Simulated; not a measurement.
# KI: how well the lattice conducts heat

KI in the cubic space group Fm3̄m; a = 6.818 Å. LDA force constants from the program, at the computed lattice constants; third-order terms from a 3 × 3 × 3 supercell, between atoms up to 5.0 Å apart, 15 × 15 × 15 phonon wavevectors.

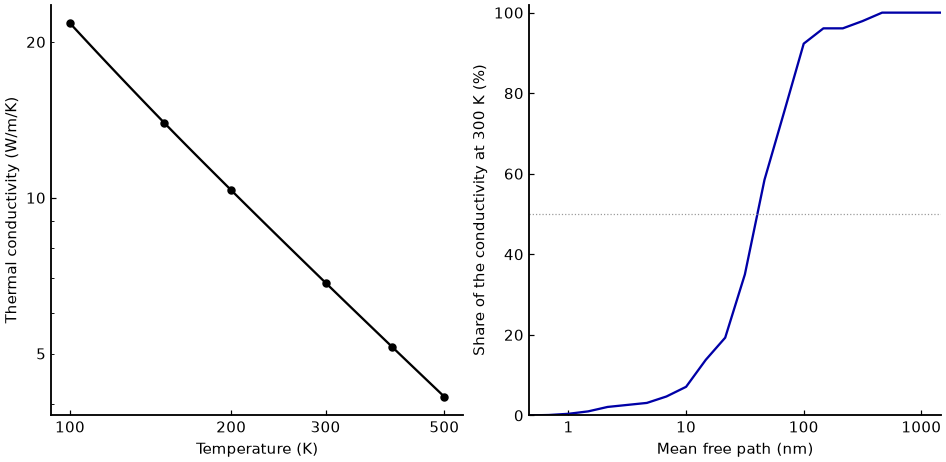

At 300 K the lattice conducts 6.9 W/m/K. From 300 K up the conductivity falls as T to the power −0.99, close to the 1/T that scattering between three phonons gives. In the relaxation-time approximation half of the heat at 300 K is carried by phonons with mean free paths under 41 nm. A film or grain of 40 nm would therefore conduct clearly worse than the bulk. Steps at the longest paths come from the finite mesh of wavevectors. Three-phonon scattering and scattering by natural isotopes are included, solved beyond the relaxation-time approximation. Four-phonon processes, which would lower the values, aren't included, nor are surfaces and defects, which limit real samples at low temperature.

The run (finite-displacement phonons and thermal conductivity, LDA, KI, 2 atoms in the unit cell, k-mesh 6×6×6, cutoff 420 eV, q-mesh 6×6×6, third-order supercell 3×3×3, dense mesh 15×15×15) took 1.8 min on 1 × NVIDIA GB200 with 18 threads of Arm Neoverse V2, shared host.
